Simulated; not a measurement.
# Levels of theory for the phonons of ZrB (Fm-3m), part 3 of 3

Wanted: the same phonon run on ZrB (Fm-3m) at several levels of theory.

DFT PBEsol, scalar-relativistic, plane waves, PAW (the session's first sound run).

So far. Step 11 (Phonons at this level, cutoff 420 eV, task phonons by …): The highest optical mode at the zone centre (no LO-TO term) is 416.3 cm⁻¹, -24.4 cm⁻¹ against the base run, at a volume +4.3 % from the base. Acoustic zeros apart, the lowest mode solved is real, 156 cm⁻¹. Step 12 (Relaxation at the next level, cutoff 500 eV, level …): The volume is 14.73 Å³/atom, +2.5 % against the base level.

**13. Phonons at this level, cutoff 500 eV, task phonons by finite displacements**

Level of this step: DFT r2SCAN+rVV10, scalar-relativistic, plane waves, PAW.

Phonons at this level's own cell. They come from finite displacements.

File input.yaml:

```yaml
crystal:
  lattice:
    - [0.0, 2.4513905811, 2.4513905811]
    - [2.4513905811, 0.0, 2.4513905811]
    - [2.4513905811, 2.4513905811, 0.0]
  atoms:
    - { symbol: Zr, position: [0.0, 0.0, 0.0] }
    - { symbol: B, position: [0.5, 0.5, 0.5] }
kpoints:
  mp_grid: { grid: [16, 16, 16] }
hamiltonian:
  xc: r2scan
  dispersion: rvv10
scf:
  occupations: { method: methfessel_paxton, width: 0.15 }
output:
  eigenvalues: true
phonons:
  method: fd
  qmesh: [2, 2, 2]
  temperatures: { t_max: 1000, t_step: 50 }
  qpath:
    path:
      - [[0.0, 0.0, 0.0], [0.5, 0.0, 0.5], [0.625, 0.25, 0.625]]
      - [[0.375, 0.375, 0.75], [0.0, 0.0, 0.0], [0.5, 0.5, 0.5], [0.5, 0.25, 0.75], [0.5, 0.0, 0.5]]
    npoints: 10
```

The run is started by

```bash
$ dft run input.yaml --threads 4 --pin off --max-ram 7168MiB --backend cpu --events-out ev --progress --plain --runs-dir out
```

Numbers of over 12 decimals in the logs are rounded to 6 here.

What it wrote:

```text
[...]
Crystal: 4 atoms, lattice volume = 58.925 Å³
Basis set: ecut = 500 eV, 1479 PW (Γ), FFT grids on a1, a2, −a2+a3, exchange–correlation on 150×150×250 points (125 copies of the dense FFT grid, shifted against one another)
Bands: 18, of which v1, the nominal top of the filled ones, is band 15 counted from 1 (14 counted from 0)
Symmetry: 24 space group operations
k-points: 213 of 2048
[...]
symmetry images taken by strict's conditions (phonons.symmetry_images: auto; settled by a nonlocal correlation, of whose share no term of the forces tells)
[...]
q = [0.0000, 0.0000, 0.0000] (star 1, supercell 1; hermiticity 0.00e0, symmetrization 1.04e-6): -0.00 0.00 0.00 424.50 424.50 424.50
[...]
joined force constants: q→R imaginary residual 2.40e-17
[...]
[key lines of the parts left out:]
SCF converged after 2 iterations
Free energy (F): -8701.855352 eV
Fermi energy:    12.169929 eV
```

Run time: 62 s. Hardware: 4 threads of AMD EPYC 9R45, shared host; peak memory 1.3 GiB; 4 min of CPU time.

The highest optical mode at the zone centre (no LO-TO term) is 424.5 cm⁻¹, -16.2 cm⁻¹ against the base run, at a volume +2.5 % from the base. Acoustic zeros apart, the lowest mode solved is real, 163 cm⁻¹.

**14. Relaxation at the next level, cutoff 420 eV, level PBE+D3(BJ), PAW**

PBE is the common GGA; it tends to give cells a little large. A dispersion correction is added, which pulls weakly bound parts together and so changes the cell and the soft modes. The cell is relaxed at this level first, starting from the base cell; the level goes from PBEsol, PAW to PBE+D3(BJ), PAW. More than one thing changes, so a shift can't be laid on one alone.

This step: DFT PBE+D3(BJ), scalar-relativistic, plane waves, PAW.

File input.yaml:

```yaml
crystal:
  lattice:
    - [0.0, 2.4311025593, 2.4311025593]
    - [2.4311025593, 0.0, 2.4311025593]
    - [2.4311025593, 2.4311025593, 0.0]
  atoms:
    - { symbol: Zr, position: [0.0, 0.0, 0.0] }
    - { symbol: B, position: [0.5, 0.5, 0.5] }
kpoints:
  mp_grid: { grid: [16, 16, 16] }
hamiltonian:
  xc: pbe
  dispersion: d3bj
scf:
  occupations: { method: methfessel_paxton, width: 0.15 }
output:
  forces: true
  stress: true
  eigenvalues: true
relax:
  adjacent_minimum: "off"
  f_tol: 0.001
  max_steps: 60
  cell: { stress_tol: 0.01 }
```

What it wrote:

```text
[...]
Crystal: 2 atoms, lattice volume = 28.737 Å³
Basis set: ecut = 420 eV, 537 PW (Γ), exchange–correlation on 48×48×48 points (8 copies of the dense FFT grid, shifted against one another)
Bands: 12, of which v1, the nominal top of the filled ones, is band 8 counted from 1 (7 counted from 0)
Symmetry: 48 space group operations
[...]
k-points: 145 of 4096
[...]
k-point 144: bands = [... 4 lower, 7.1699, 11.4888, 11.4888, 11.6452, 17.1116, 17.1116, 18.4719, 19.6091]
--- Relaxed structure (3 steps of the walk, 2 accepted, 1 SCFs on fresh bases) ---
[...]
cell:  # Å, volume = 28.7007 Å³
    - [0.0, 2.430082, 2.430082]
    - [2.430082, 0, 2.430082]
    - [2.430082, 2.430082, 0]
  atoms:
    - { symbol: Zr, position: [0, 0, 0] }
    - { symbol: B, position: [0.5, 0.5, 0.5] }
[key lines of the parts left out:]
SCF converged after 5 iterations
Free energy (F): -4341.308777 eV
Fermi energy:    12.544264 eV
P = ⅓ Tr σ = -0.0011 GPa (-0.011 kbar)
```

It took 1.3 s on 4 threads; peak memory 0.45 GiB.

The volume is 14.35 Å³/atom, -0.1 % against the base level.

**15. Phonons at this level, cutoff 420 eV, task phonons by linear response (run 5)**

Phonons at this level's own cell.

input.yaml, the sections that differ from step 14:

```yaml
crystal:
  lattice:
    - [0.0, 2.4300818428, 2.4300818428]
    - [2.4300818428, 0.0, 2.4300818428]
    - [2.4300818428, 2.4300818428, 0.0]
  atoms:
    - { symbol: Zr, position: [0.0, 0.0, 0.0] }
    - { symbol: B, position: [0.5, 0.5, 0.5] }
output:
  eigenvalues: true
phonons:
  method: dfpt
  qmesh: [2, 2, 2]
  temperatures: { t_max: 1000, t_step: 50 }
  qpath:
    path:
      - [[0.0, 0.0, 0.0], [0.5, 0.0, 0.5], [0.625, 0.25, 0.625]]
      - [[0.375, 0.375, 0.75], [0.0, 0.0, 0.0], [0.5, 0.5, 0.5], [0.5, 0.25, 0.75], [0.5, 0.0, 0.5]]
    npoints: 10
# kpoints, hamiltonian, scf: as in step 14
# relax: removed
```

What it wrote:

```text
[...]
Crystal: 2 atoms, lattice volume = 28.701 Å³
Basis set: ecut = 420 eV, 537 PW (Γ), exchange–correlation on 48×48×48 points (8 copies of the dense FFT grid, shifted against one another)
Bands: 12, of which v1, the nominal top of the filled ones, is band 8 counted from 1 (7 counted from 0)
Symmetry: 48 space group operations
k-points: 145 of 4096
[...]
ASR residual per site (eV/Å²): 4.48e-5 7.79e-6
  Γ frequencies (cm⁻¹): 0.00 0.00 0.00 441.13 441.13 441.13
--- Phonons (arbitrary-q DFPT): 3 irreducible q on the 2×2×2 mesh ---
[...]
interpolated dispersion: 62 rows × 6 modes
[...]
[key lines of the parts left out:]
SCF converged after 8 iterations
Free energy (F): -4341.308777 eV
Fermi energy:    12.544264 eV
```

Run time: 14 s. Hardware: 4 threads; peak memory 1.2 GiB.

The highest optical mode at the zone centre (no LO-TO term) is 441.1 cm⁻¹, +0.4 cm⁻¹ against the base run, at a volume -0.1 % from the base. Acoustic zeros apart, the lowest mode solved is real, 157 cm⁻¹.

**16. Comparing the runs**

Times are for 4 threads of AMD EPYC 9R45, shared host. The runs compared:

| no. | level | highest optical mode at the zone centre (no LO-TO term) (cm⁻¹) | volume per atom (Å³) | time | memory (GiB) |
| --- | --- | --- | --- | --- | --- |
| 1 | PBEsol, PAW | 440.8 | 14.37 | 15 s | 1.2 |
| 2 | LDA, PAW | 443.4 | 14.09 | 15 s | 1.2 |
| 3 | PBE, PAW | 423.6 | 14.74 | 14 s | 1.3 |
| 4 | RPBE, PAW | 416.3 | 14.99 | 15 s | 1.3 |
| 5 | r2SCAN+rVV10, PAW | 424.5 | 14.73 | 62 s | 1.3 |
| 6 | PBE+D3(BJ), PAW | 441.1 | 14.35 | 14 s | 1.2 |

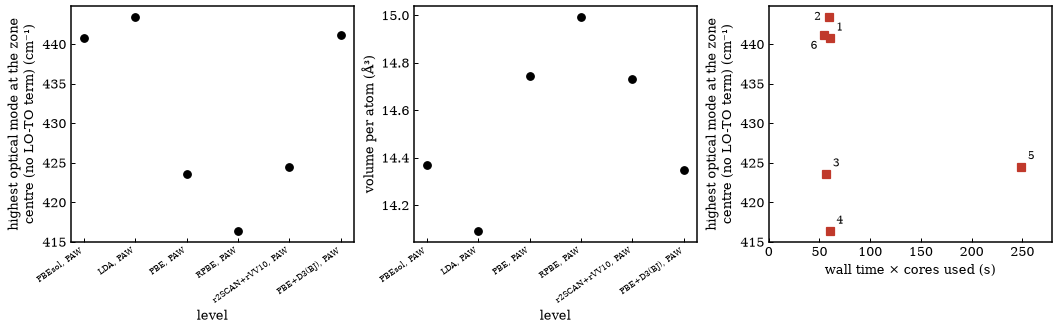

The series as plots; the last panel sets the first result against cost, with the runs numbered as in the table.

The runs together. Table of phonon density of states by wavenumber; read off at these points; values in 1/cm⁻¹/cell:

| wavenumber (cm⁻¹) | PBEsol, PAW | LDA, PAW | PBE, PAW | RPBE, PAW | r2SCAN+rVV10, PAW | PBE+D3(BJ), PAW |
| --- | --- | --- | --- | --- | --- | --- |
| 50.0 | 8.0e-4 | 7.6e-4 | 8.4e-4 | 8.8e-4 | 8.3e-4 | 7.7e-4 |
| 100.0 | 0.00404 | 0.00383 | 0.00429 | 0.00456 | 0.00413 | 0.0039 |
| 150.0 | 0.0162 | 0.0152 | 0.0180 | 0.0198 | 0.0157 | 0.0154 |
| 187.5 | 0.0462 | 0.0389 | 0.0658 | 0.0891 | 0.0614 | 0.0413 |
| 192.5 | 0.0530 | 0.0475 | 0.0911 | 0.0461 | 0.0813 | 0.0497 |
| 200.0 | 0.0722 | 0.0744 | 0.0338 | 0.0247 | 0.0449 | 0.0744 |
| 250.0 | 0 | 0 | 0 | 0 | 0 | 0 |
| 300.0 | 0 | 0 | 0 | 0 | 0 | 0 |
| 350.0 | 0 | 0 | 0 | 0 | 0 | 0 |
| 400.0 | 0 | 0 | 0 | 0.00844 | 0 | 0 |
| 407.5 | 0 | 0 | 0.00457 | 0.112 | 4.0e-4 | 0 |
| 417.5 | 3.4e-4 | 0 | 0.0924 | 0.0586 | 0.0826 | 0 |
| 427.5 | 0.0876 | 0.0252 | 0.0387 | 0.0309 | 0.0399 | 0.0524 |
| 432.5 | 0.0684 | 0.0898 | 0.0330 | 0.0287 | 0.0313 | 0.0877 |
| 437.5 | 0.0808 | 0.0738 | 0.0304 | 0.0274 | 0.0287 | 0.0795 |
| 450.0 | 0.0364 | 0.0370 | 0.0265 | 0.0276 | 0.0255 | 0.0348 |
| 500.0 | 0.00894 | 0.0107 | 0.00619 | 0.00436 | 0.00708 | 0.0103 |

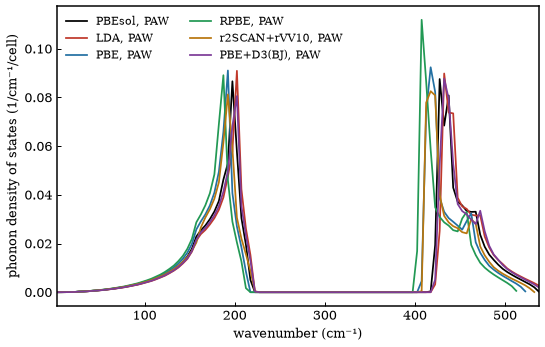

Phonon density of states, plotted against wavenumber.

The runs together, line C_V. The C_V by temperature; values in J/mol-atom/K:

| temperature (K) | PBEsol, PAW | LDA, PAW | PBE, PAW | RPBE, PAW | r2SCAN+rVV10, PAW | PBE+D3(BJ), PAW |
| --- | --- | --- | --- | --- | --- | --- |
| 0 | 0 | 0 | 0 | 0 | 0 | 0 |
| 50 | 2.38 | 2.29 | 2.52 | 2.63 | 2.43 | 2.32 |
| 100 | 8.35 | 8.21 | 8.63 | 8.82 | 8.51 | 8.26 |
| 150 | 13.0 | 12.9 | 13.4 | 13.6 | 13.3 | 12.9 |
| 200 | 16.4 | 16.3 | 16.7 | 16.9 | 16.7 | 16.3 |
| 250 | 18.7 | 18.6 | 19.0 | 19.2 | 18.9 | 18.7 |
| 300 | 20.3 | 20.2 | 20.5 | 20.6 | 20.4 | 20.2 |
| 350 | 21.4 | 21.3 | 21.5 | 21.6 | 21.5 | 21.3 |
| 400 | 22.1 | 22.0 | 22.2 | 22.3 | 22.2 | 22.1 |
| 450 | 22.6 | 22.6 | 22.8 | 22.8 | 22.7 | 22.6 |
| 500 | 23.0 | 23.0 | 23.1 | 23.2 | 23.1 | 23.0 |
| 550 | 23.4 | 23.3 | 23.4 | 23.5 | 23.4 | 23.3 |
| 600 | 23.6 | 23.6 | 23.7 | 23.7 | 23.7 | 23.6 |
| 650 | 23.8 | 23.8 | 23.8 | 23.9 | 23.8 | 23.8 |
| 700 | 23.9 | 23.9 | 24.0 | 24.0 | 24.0 | 23.9 |
| 750 | 24.1 | 24.0 | 24.1 | 24.1 | 24.1 | 24.1 |
| 800 | 24.2 | 24.2 | 24.2 | 24.2 | 24.2 | 24.2 |
| 850 | 24.3 | 24.2 | 24.3 | 24.3 | 24.3 | 24.2 |
| 900 | 24.3 | 24.3 | 24.4 | 24.4 | 24.4 | 24.3 |
| 950 | 24.4 | 24.4 | 24.4 | 24.4 | 24.4 | 24.4 |
| 1000 | 24.4 | 24.4 | 24.5 | 24.5 | 24.5 | 24.4 |

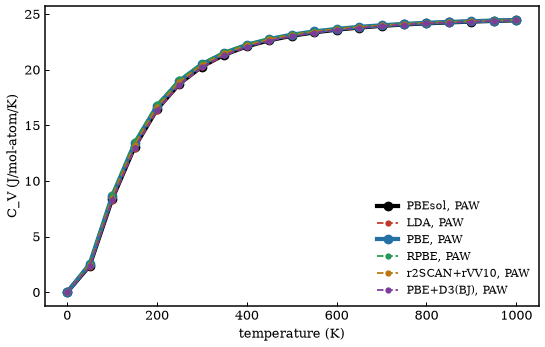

C_V against temperature.

**17. The ladder**

All rungs together, with their cost.

Cost is the CPU time of the rung's last relaxation and its phonon run, which differ in method or in what they compute, so the costs are not like for like. Ladder, by row:

| level | volume (Å³/atom) | gap on mesh (eV) | highest optical mode at Γ (cm⁻¹) | lowest solved mode, acoustic zeros apart (cm⁻¹) | highest frequency (cm⁻¹) | zero-point energy (eV/cell) | mean ε∞ | core-minutes |
| --- | --- | --- | --- | --- | --- | --- | --- | --- |
| PBEsol, PAW | 14.37 | 0 | 440.8 | 156.4 | 537.1 | 0.1167 | – | 1 |
| LDA, PAW | 14.09 | 0 | 443.4 | 156.8 | 545.7 | 0.1181 | – | 1 |
| PBE, PAW | 14.74 | 0 | 423.6 | 156.7 | 522.3 | 0.1135 | – | 1 |
| RPBE, PAW | 14.99 | 0 | 416.3 | 156 | 512.9 | 0.1115 | – | 1.1 |
| r2SCAN+rVV10, PAW | 14.73 | 0 | 424.5 | 162.6 | 531.1 | 0.1144 | – | 4.3 |
| PBE+D3(BJ), PAW | 14.35 | 0 | 441.1 | 157.2 | 542 | 0.1176 | – | 0.9 |

**18. Outcome**

```
highest optical mode at the zone centre (no LO-TO term), PBEsol, PAW       : 441 cm⁻¹
highest optical mode at the zone centre (no LO-TO term), LDA, PAW          : 443 cm⁻¹
highest optical mode at the zone centre (no LO-TO term), PBE, PAW          : 424 cm⁻¹
highest optical mode at the zone centre (no LO-TO term), RPBE, PAW         : 416 cm⁻¹
highest optical mode at the zone centre (no LO-TO term), r2SCAN+rVV10, PAW : 424 cm⁻¹
highest optical mode at the zone centre (no LO-TO term), PBE+D3(BJ), PAW   : 441 cm⁻¹
```

What this shows: Across the rungs the highest optical mode at the zone centre (no LO-TO term) spans 416 cm⁻¹ (RPBE, PAW) to 443 cm⁻¹ (LDA, PAW), a spread of 6.2 % of the base value, while the cell spans 14.09 (LDA, PAW) to 14.99 Å³/atom (RPBE, PAW). Rung by rung, a larger cell goes with a softer mode, which suggests that volume drives much of the spread. The phonon runs cost from 50 s (PBE+D3(BJ), PAW) to 4 min (r2SCAN+rVV10, PAW) of CPU time. The rungs differ in method, mesh or in what they compute (field response, Raman tensors), so these times are not like for like. With no gap, or one that is small against the smearing, the frequencies hang on the k mesh and the smearing, most of all near Kohn anomalies. The phonon runs are without spin polarisation, although the cell has an odd electron count. In the phonons the program treats the change of the C6 weights of the dispersion term with coordination only in part. These are harmonic frequencies at zero temperature: anharmonic shifts, linewidths and thermal expansion are left out.

[Logs are printed without paths, hosts, clocks, repeated set-up lines and the standing remarks that a program may print on its own settings, such as how far it seeks lower states.]

[Hosts, paths, dates, database ids (printed as entryN), source tags and the programs' standing remarks are cut or masked in the printed files.]
